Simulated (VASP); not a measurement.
# Structure of GaN

GaN in the hexagonal space group P6₃mc, a = 3.157 Å and c = 5.147 Å. The picture shows the structure after relaxing cell and atoms with LDA in VASP.

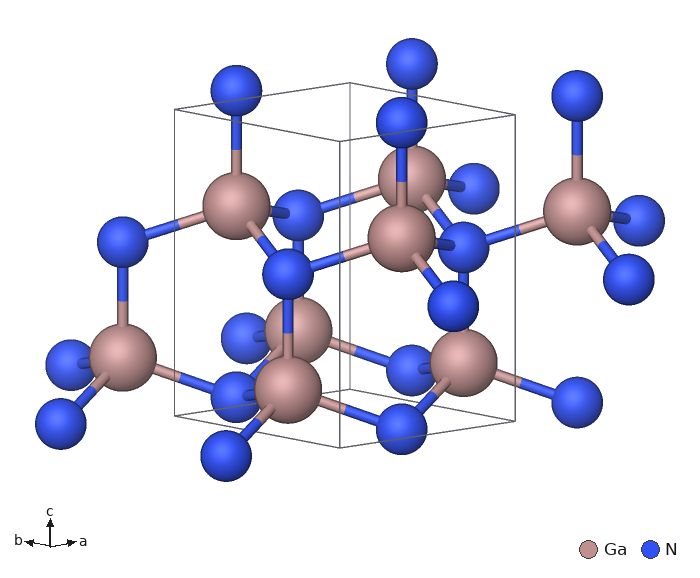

The frame is the conventional cell. Atoms beyond the cell are drawn where they complete the neighbours of those inside.

Each Ga has four N neighbours, 1.93–1.94 Å away, at the corners of a tetrahedron. The GaN₄ tetrahedra share corners with one another. Each N is bound to four Ga. The bonds link all atoms into one three-dimensional net.

With 2 formula units in a cell of 44.4 Å³ the density is 6.26 g/cm³.

Measured cost: 28 s on 8 MPI ranks of Intel Xeon 6975P-C (Granite Rapids), shared host (VASP, cell relaxation, LDA, GaN, 4 atoms, k-mesh 9×9×4, cutoff 560 eV).
